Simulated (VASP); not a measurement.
**Adsorption of C2H2 on the (0 0 1) face of PtSe2**

Aim: how strongly C2H2 binds to the (0 0 1) face of PtSe2, and how it shifts the vacuum level. The molecule starts over a hollow site, flat. The start is a cell from a database of measured crystal structures.

Program: VASP 6.6.1. Level of theory: PBEsol; plane waves and PAW (Se, Pt), in the first sound run; inputs show where later runs differ. Results are calculated unless marked as measured.

The database entry behind the starting cell has ideal inner coordinates that were not refined, so it need not match the best structure at ambient conditions.

## Step 1: Set-up

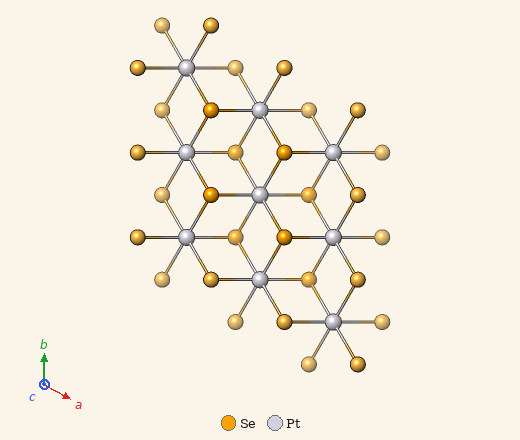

Start, viewed from above; selenium orange, platinum light grey. Some periodic images of atoms are drawn too.

The cell holds 12 atoms: 8 Se and 4 Pt. Its edges and angles: a = 7.448 Å, b = 7.448 Å, c = 20.531 Å, α = 90.0°, β = 90.0°, γ = 120.0°. It derives from PtSe2. the (0 0 1) slab of PtSe2, cut from the database cell. Vacuum lies along c.

Structure file:

```xyz
12
Lattice="7.4480 0.0000 0.0000 -3.7240 6.4502 0.0000 0.0000 0.0000 20.5310" Properties=species:S:1:pos:R:3
Se    1.8620    1.0750    8.0500
Se    0.0000    4.3001    8.0500
Se    5.5860    1.0750    8.0500
Se    3.7240    4.3001    8.0500
Se    0.0000    2.1501   10.5810
Se   -1.8620    5.3751   10.5810
Se    3.7240    2.1501   10.5810
Se    1.8620    5.3751   10.5810
Pt    0.0000    0.0000    9.3155
Pt   -1.8620    3.2251    9.3155
Pt    3.7240    0.0000    9.3155
Pt    1.8620    3.2251    9.3155
```

## Step 2: Surface relaxation

The free atoms relax, while those held by selective dynamics keep their cut positions.

Contents of INCAR:

```
SYSTEM = PtSe2
PREC = Normal
ENCUT = 400
EDIFF = 1E-05
NELM = 120
ISMEAR = 0
SIGMA = 0.05
LREAL = Auto
ALGO = Fast
GGA = PS
NBANDS = 56
LASPH = .TRUE.
LORBIT = 11
LWAVE = .FALSE.
LCHARG = .FALSE.
NCORE = 4
IBRION = 2
NSW = 40
ISIF = 2
EDIFFG = -0.03
POTIM = 0.4
MAXMIX = 40
IDIPOL = 3
LDIPOL = .TRUE.
DIPOL = 0.5 0.5 0.454
```

Contents of POSCAR:

```
PtSe2
1.0
    7.4480012092      0.0000000000      0.0000000000
   -3.7240006046      6.4501582546      0.0000000000
    0.0000000000      0.0000000000     20.5310000000
Se Pt
8 4
Selective dynamics
Direct
    0.3333333300      0.1666666700      0.3920900100  F F F
    0.3333333300      0.6666666700      0.3920900100  F F F
    0.8333333300      0.1666666700      0.3920900100  F F F
    0.8333333300      0.6666666700      0.3920900100  F F F
    0.1666666700      0.3333333300      0.5153670100  T T T
    0.1666666700      0.8333333300      0.5153670100  T T T
    0.6666666700      0.3333333300      0.5153670100  T T T
    0.6666666700      0.8333333300      0.5153670100  T T T
    0.0000000000      0.0000000000      0.4537285100  T T T
    0.0000000000      0.5000000000      0.4537285100  T T T
    0.5000000000      0.0000000000      0.4537285100  T T T
    0.5000000000      0.5000000000      0.4537285100  T T T
```

Contents of KPOINTS:

```
Automatic mesh
0
Gamma
3 3 1
0 0 0
```

The projector-augmented-wave data sets are Se and Pt (PBE family, release 64).

Command:

```bash
$ mpirun -np 4 vasp_std
```

What it wrote:

```text
[banner, memory and clock lines left out]
running    4 mpi-ranks, on    1 nodes
 distrk:  each k-point on    4 cores,    1 groups
 distr:  one band on    4 cores,    1 groups

 POSCAR found type information on POSCAR SePt
 POSCAR found :  2 types and      12 ions
|                                                                             |
|               ----> ADVICE to this user running VASP <----                  |
|                                                                             |
|     You enforced a specific xc type in the INCAR file but a different       |
|     [... a line on the potential file left out ...]
|     I HOPE YOU KNOW WHAT YOU ARE DOING!                                     |
|                                                                             |

 LDA part: xc-table for (Slater+PW92), standard interpolation
 POSCAR, INCAR and KPOINTS ok, starting setup
 FFT: planning ... GRIDC
 FFT: planning ... GRID_SOFT
 FFT: planning ... GRID
 WAVECAR not read
 entering main loop
       N       E                     dE             d eps       ncg     rms          rms(c)
DAV:   1     0.678821165993E+03    0.67882E+03   -0.26024E+04   336   0.957E+02
DAV:   2     0.332281931898E+02   -0.64559E+03   -0.61932E+03   504   0.203E+02
DAV:   3    -0.641020539789E+02   -0.97330E+02   -0.96118E+02   400   0.877E+01
DAV:   4    -0.667721560013E+02   -0.26701E+01   -0.26454E+01   424   0.164E+01
DAV:   5    -0.668325983019E+02   -0.60442E-01   -0.60357E-01   440   0.235E+00    0.264E+01
RMM:   6    -0.638858483081E+02    0.29467E+01   -0.19308E+01   336   0.147E+01    0.135E+01
RMM:   7    -0.632500591447E+02    0.63579E+00   -0.26372E+00   336   0.632E+00    0.629E+00
RMM:   8    -0.630999714142E+02    0.15009E+00   -0.27165E-01   338   0.210E+00    0.961E-01
RMM:   9    -0.630964000823E+02    0.35713E-02   -0.10518E-01   342   0.106E+00    0.353E-01
RMM:  10    -0.630971343243E+02   -0.73424E-03   -0.13552E-02   348   0.394E-01    0.270E-01
RMM:  11    -0.630980835233E+02   -0.94920E-03   -0.45536E-03   365   0.190E-01    0.251E-01
RMM:  12    -0.630974708933E+02    0.61263E-03   -0.21234E-03   336   0.156E-01    0.764E-02
RMM:  13    -0.630975166304E+02   -0.45737E-04   -0.38892E-04   357   0.525E-02    0.530E-02
RMM:  14    -0.630975856724E+02   -0.69042E-04   -0.94229E-05   322   0.290E-02    0.155E-02
RMM:  15    -0.630977179156E+02   -0.13224E-03   -0.11182E-04   295   0.251E-02    0.620E-02
RMM:  16    -0.630977740439E+02   -0.56128E-04   -0.26796E-05   228   0.144E-02    0.190E-02
RMM:  17    -0.630978647939E+02   -0.90750E-04   -0.13617E-05   208   0.992E-03    0.126E-02
RMM:  18    -0.630978947063E+02   -0.29912E-04   -0.36441E-06   205   0.578E-03    0.167E-03
RMM:  19    -0.630979390355E+02   -0.44329E-04   -0.49244E-06   169   0.501E-03    0.136E-03
RMM:  20    -0.630979467840E+02   -0.77484E-05   -0.88682E-07    88   0.279E-03
   1 F= -.63097947E+02 E0= -.63097947E+02  d E =-.630979E+02
 curvature:   0.00 expect dE= 0.000E+00 dE for cont linesearch  0.000E+00
 trial: gam= 0.00000 g(F)=  0.738E-02 g(S)=  0.000E+00 ort = 0.000E+00 (trialstep = 0.100E+01)
 search vector abs. value=  0.738E-02
 bond charge predicted
       N       E                     dE             d eps       ncg     rms          rms(c)
DAV:   1    -0.631024330003E+02   -0.44940E-02   -0.24870E-01   384   0.159E+00    0.209E-01
RMM:   2    -0.631032848048E+02   -0.85180E-03   -0.12974E-02   338   0.372E-01    0.332E-01
RMM:   3    -0.631033663932E+02   -0.81588E-04   -0.28050E-03   336   0.204E-01    0.927E-02
RMM:   4    -0.631034007840E+02   -0.34391E-04   -0.51634E-04   346   0.755E-02    0.726E-02
RMM:   5    -0.631034034812E+02   -0.26972E-05   -0.11156E-04   316   0.384E-02    0.635E-02
RMM:   6    -0.631033972617E+02    0.62195E-05   -0.33642E-05   233   0.189E-02
   2 F= -.63103397E+02 E0= -.63103397E+02  d E =-.545048E-02
[...]
3 F= -.63104930E+02 E0= -.63104930E+02  d E =-.698302E-02
[...]
4 F= -.63107562E+02 E0= -.63107562E+02  d E =-.263204E-02
 trial-energy change:   -0.002632  1 .order   -0.003506   -0.004657   -0.002355
 step:   2.3409(harm=  2.3409)  dis= 0.01320  next Energy=   -63.109640 (dE=-0.471E-02)
 bond charge predicted
       N       E                     dE             d eps       ncg     rms          rms(c)
DAV:   1    -0.631062983902E+02    0.12724E-02   -0.10796E+00   368   0.328E+00    0.226E-01
RMM:   2    -0.631076451526E+02   -0.13468E-02   -0.14270E-02   336   0.553E-01    0.645E-02
RMM:   3    -0.631079494568E+02   -0.30430E-03   -0.26919E-03   345   0.230E-01    0.231E-02
RMM:   4    -0.631080472769E+02   -0.97820E-04   -0.81980E-04   418   0.103E-01    0.193E-02
RMM:   5    -0.631080544240E+02   -0.71471E-05   -0.44373E-05   247   0.230E-02
   5 F= -.63108054E+02 E0= -.63108054E+02  d E =-.312462E-02
 curvature:  -1.67 expect dE=-0.159E-03 dE for cont linesearch -0.111E-03
 trial: gam=-0.04371 g(F)=  0.949E-04 g(S)=  0.000E+00 ort = 0.617E-03 (trialstep = 0.139E+01)
 search vector abs. value=  0.520E-04
 reached required accuracy - stopping structural energy minimisation
```

Elapsed: 49 s, on 4 MPI ranks of Intel Xeon 6975P-C (Granite Rapids), shared host; peak memory 0.8 GiB; 3.2 min of CPU time.

The logs omit lines about the potential files and the build; timing stands in the text.

OUTCAR, selected parts (step 2):

```text
ion  position               nearest neighbor table
   1  0.333  0.167  0.392-   9 2.49  12 2.49  11 2.49
   2  0.333  0.667  0.392-  10 2.49  11 2.49  12 2.49
   3  0.833  0.167  0.392-  11 2.49  10 2.49   9 2.49
   4  0.833  0.667  0.392-  12 2.49   9 2.49  10 2.49
   5  0.167  0.333  0.515-  12 2.49   9 2.49  10 2.49
   6  0.167  0.833  0.515-  11 2.49  10 2.49   9 2.49
   7  0.667  0.333  0.515-  10 2.49  11 2.49  12 2.49
   8  0.667  0.833  0.515-   9 2.49  12 2.49  11 2.49
   9  0.000  0.000  0.454-   1 2.49   8 2.49   5 2.49   4 2.49   6 2.49   3 2.49
  10  0.000  0.500  0.454-   2 2.49   7 2.49   6 2.49   3 2.49   4 2.49   5 2.49
  11  0.500  0.000  0.454-   3 2.49   6 2.49   2 2.49   7 2.49   1 2.49   8 2.49
  12  0.500  0.500  0.454-   4 2.49   5 2.49   1 2.49   8 2.49   7 2.49   2 2.49

  LATTYP: Found a hexagonal cell.
 ALAT       =     7.4480012092
 C/A-ratio  =     2.7565784998

 Subroutine GETGRP returns: Found 12 space group operations
 (whereof  6 operations were pure point group operations)

The static configuration has the point symmetry C_3v.
 The point group associated with its full space group is D_3d.

 Found      3 irreducible k-points:

   k-points           NKPTS =      3   k-points in BZ     NKDIM =      3   number of bands    NBANDS=     56

   dimension x,y,z NGX =    36 NGY =   36 NGZ =  100
   dimension x,y,z NGXF=    72 NGYF=   72 NGZF=  200

   ENCUT  =  400.0 eV  29.40 Ry    5.42 a.u.  12.15 12.15 33.48*2*pi/ulx,y,z

   NELECT =      88.0000    total number of electrons

 k-points in reciprocal lattice and weights: Automatic mesh
   0.00000000  0.00000000  0.00000000       0.111
   0.33333333  0.00000000  0.00000000       0.667
   0.33333333  0.33333333  0.00000000       0.222

 dipolmoment           0.000000      0.000000      0.000063 electrons x Angstroem

 average (electrostatic) potential at core
       1 -60.9031       2 -60.9031       3 -60.9031       4 -60.9031       5 -60.9019
       6 -60.9019       7 -60.9019       8 -60.9019       9 -76.9334      10 -76.9334
      11 -76.9334      12 -76.9334

 E-fermi :  -2.7909

 k-point     1 :       0.0000    0.0000    0.0000
  band No.  band energies     occupation
    ...
     40      -4.4048      2.00000
     41      -4.2068      2.00000
     42      -3.6018      2.00000
     43      -3.0683      2.00000
     44      -3.0683      2.00000
     45      -0.5680      0.00000
     46      -0.5680      0.00000
     47      -0.5680      0.00000
     48      -0.2084      0.00000
     49      -0.2084      0.00000
    ...

 k-point     2 :       0.3333    0.0000    0.0000
  band No.  band energies     occupation
    ...
     40      -3.6574      2.00000
     41      -3.5499      2.00000
     42      -3.2346      2.00000
     43      -3.1511      2.00000
     44      -3.1485      2.00000
     45      -1.3525      0.00000
     46      -1.2055      0.00000
     47      -1.1707      0.00000
     48      -1.1707      0.00000
     49      -0.6961      0.00000
    ...

 k-point     3 :       0.3333    0.3333    0.0000
  band No.  band energies     occupation
    ...
     40      -3.7528      2.00000
     41      -3.7528      2.00000
     42      -3.0218      2.00000
     43      -3.0218      2.00000
     44      -3.0218      2.00000
     45      -1.2156      0.00000
     46      -1.2156      0.00000
     47      -1.2156      0.00000
     48      -1.1869      0.00000
     49      -1.1814      0.00000
    ...

  Total       -1.3061838     -1.3061838      0.3156277      0.0000000      0.0000000      0.0000000
  in kB       -2.1217522     -2.1217522      0.5127026      0.0000000      0.0000000      0.0000000
  external PRESSURE =      -1.2436006 kB  Pullay stress =       0.0000000 kB

  energy-cutoff  :      400.00
  volume of cell :      986.33
      direct lattice vectors                 reciprocal lattice vectors
     7.448001209  0.000000000  0.000000000     0.134264210  0.077517478  0.000000000
    -3.724000605  6.450158255  0.000000000     0.000000000  0.155034956  0.000000000
     0.000000000  0.000000000 20.531000000     0.000000000  0.000000000  0.048706834

 POSITION                                       TOTAL-FORCE (eV/Angst)
 -----------------------------------------------------------------------------------
      1.86200      1.07503      8.05000         0.000000      0.000000     -0.030593
     -0.00000      4.30011      8.05000         0.000000     -0.000000     -0.030593
      5.58600      1.07503      8.05000        -0.000000      0.000000     -0.030593
      3.72400      4.30011      8.05000        -0.000000      0.000000     -0.030593
      0.00000      2.15005     10.60742        -0.000000      0.000000      0.023861
     -1.86200      5.37513     10.60742        -0.000000      0.000000      0.023861
      3.72400      2.15005     10.60742         0.000000      0.000000      0.023861
      1.86200      5.37513     10.60742         0.000000      0.000000      0.023861
      0.00000      0.00000      9.32739        -0.000000     -0.000000      0.006731
     -1.86200      3.22508      9.32739        -0.000000     -0.000000      0.006731
      3.72400      0.00000      9.32739        -0.000000     -0.000000      0.006731
      1.86200      3.22508      9.32739        -0.000000     -0.000000      0.006731
 -----------------------------------------------------------------------------------
    total drift:                               -0.000002     -0.000001     -0.258280

  FREE ENERGIE OF THE ION-ELECTRON SYSTEM (eV)
  ---------------------------------------------------
  free  energy   TOTEN  =       -63.1080544240 eV

  energy  without entropy=      -63.1080544240  energy(sigma->0) =      -63.10805442

 reached required accuracy - stopping structural energy minimisation

 vacuum level on the upper side and lower side of the slab         2.607         2.575

 total charge
# of ion       s       p       d       tot
------------------------------------------
    1        1.477   2.248   0.061   3.786
    2        1.477   2.248   0.061   3.786
    3        1.477   2.248   0.061   3.786
    4        1.477   2.248   0.061   3.786
    5        1.477   2.248   0.060   3.786
    6        1.477   2.248   0.060   3.786
    7        1.477   2.248   0.060   3.786
    8        1.477   2.248   0.060   3.786
    9        0.682   0.721   8.011   9.414
   10        0.682   0.721   8.011   9.414
   11        0.682   0.721   8.011   9.414
   12        0.682   0.721   8.011   9.414
--------------------------------------------------
tot         14.544  20.871  32.527  67.942
```

The gap is read on the k-mesh alone, so it is an upper bound where the band edges lie off the mesh. The PAW data sets were made with PBE, which is usual practice but a small mismatch for other functionals. The run keeps the 6 symmetry operations of its start, so it cannot find a distortion of lower symmetry.

The steps of the relaxation:

| step | energy less that of the first step (eV) | largest force (eV/Å) |
| --- | --- | --- |
| 1 | 0.0000 | 0.2178 |
| 2 | -0.0055 | 0.1096 |
| 3 | -0.0070 | 0.1548 |
| 4 | -0.0096 | 0.0613 |
| 5 | -0.0101 | 0.0239 |

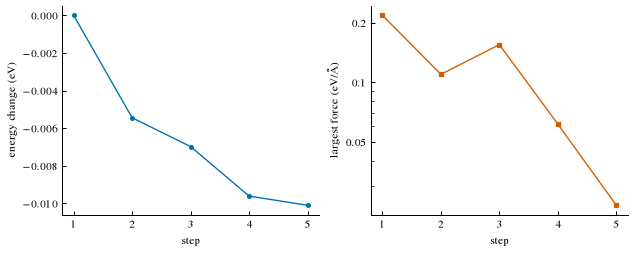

Energy and largest force along the relaxation.

The atoms that moved most (Å):

| atom | dx | dy | dz | length |
| --- | --- | --- | --- | --- |
| Se8 | 0.000 | 0.000 | 0.026 | 0.026 |
| Se7 | 0.000 | 0.000 | 0.026 | 0.026 |
| Se6 | 0.000 | 0.000 | 0.026 | 0.026 |
| Se5 | 0.000 | 0.000 | 0.026 | 0.026 |
| Pt12 | 0.000 | 0.000 | 0.012 | 0.012 |
| Pt11 | 0.000 | 0.000 | 0.012 | 0.012 |
| Pt10 | 0.000 | 0.000 | 0.012 | 0.012 |
| Pt9 | 0.000 | 0.000 | 0.012 | 0.012 |

The relaxed structure:

```
Se Pt
1.0
     7.44800    0.00000    0.00000
    -3.72400    6.45016    0.00000
     0.00000    0.00000   20.53100
Se Pt
8 4
Direct
  0.33333 0.16667 0.39209
  0.33333 0.66667 0.39209
  0.83333 0.16667 0.39209
  0.83333 0.66667 0.39209
  0.16667 0.33333 0.51665
  0.16667 0.83333 0.51665
  0.66667 0.33333 0.51665
  0.66667 0.83333 0.51665
  0.00000 0.00000 0.45431
  0.00000 0.50000 0.45431
  0.50000 0.00000 0.45431
  0.50000 0.50000 0.45431
```

Numbers from this step:

```yaml
electronic_cycles: 45
electrons: 88
free_energy_toten: -63.1081 eV
fermi_energy: -2.791 eV
metallic: no
dipole_moment: 0, 0, 6.30e-5 e·Å
gap_on_the_k_mesh: 1.669 eV
least_direct_gap_on_the_k_mesh: 1.796 eV
```

The run ended after 5 ionic steps, 0.010 eV below its first step, once the forces on the free atoms met EDIFFG = -0.03.

(Continued in part 2 of 6.)

[Lines on the potential files, build, host, timing and source positions are cut from VASP's logs without a mark.]

[Logs are printed without paths, hosts, clocks, repeated set-up lines and the standing remarks that a program may print on its own settings, such as how far it seeks lower states.]

[Hosts, paths, dates, database ids (printed as entryN), source tags and the programs' standing remarks are cut or masked in the printed files.]

[Runs that stopped without an error message from VASP are left out.]

[In band tables of VASP the shares of atoms and orbitals are scaled to a sum of 1 inside the atoms' spheres.]
